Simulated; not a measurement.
# How the valence spectrum of Li₃Sb changes with photon energy

Li₃Sb, cubic, space group Fm3̄m (No. 225), a = 6.573 Å. An LDA calculation by the program (a plane-wave cutoff of 420 eV and 10 × 10 × 10 k-points); the density of states was taken on 14 × 14 × 14 k-points. Each shell's density of states is weighted with its atomic cross section and broadened (Gaussian of 0.6 eV, Lorentzian of 0.1 eV growing by 0.03 eV per eV of depth).

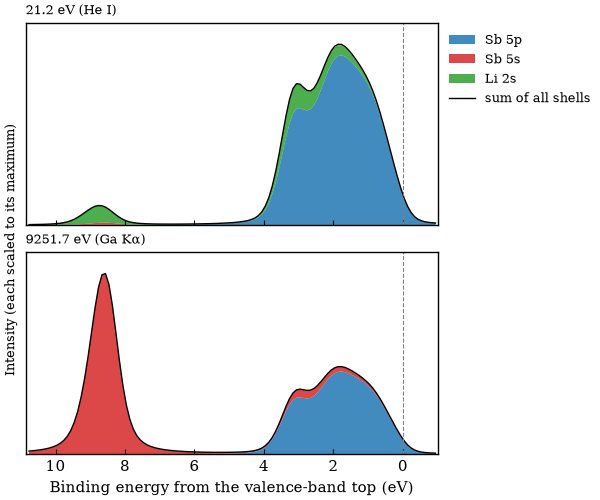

At 21.2 eV the plotted intensity is mostly Sb 5p (87 %) with Li 2s (12 %). At 9251.7 eV the plotted intensity is a mix of Sb 5p (50 %) and Sb 5s (49 %). The share of Sb 5s grows the most on going to the higher photon energy. Between 21.2 and 9251.7 eV the cross section per electron falls by a factor of 130000 for Sb 5p and of 760 for Sb 5s. Another strong line lies outside the plot: Sb 4d at 27.8 eV (with 9251.7 eV photons). Measured levels of such inner shells lie deeper. Spin–orbit coupling, left out here, splits the Sb 4d line.

Kohn–Sham levels stand in for ionisation energies here, which is an approximation. Spin–orbit coupling is left out; with Sb it would split and shift some states.

Measured cost: 6.8 s on 4 threads of Arm Neoverse N1, shared host (SCF, bands and DOS, LDA, Li3Sb, 4 atoms, k-mesh 10×10×10, cutoff 420 eV, dense mesh 14×14×14).
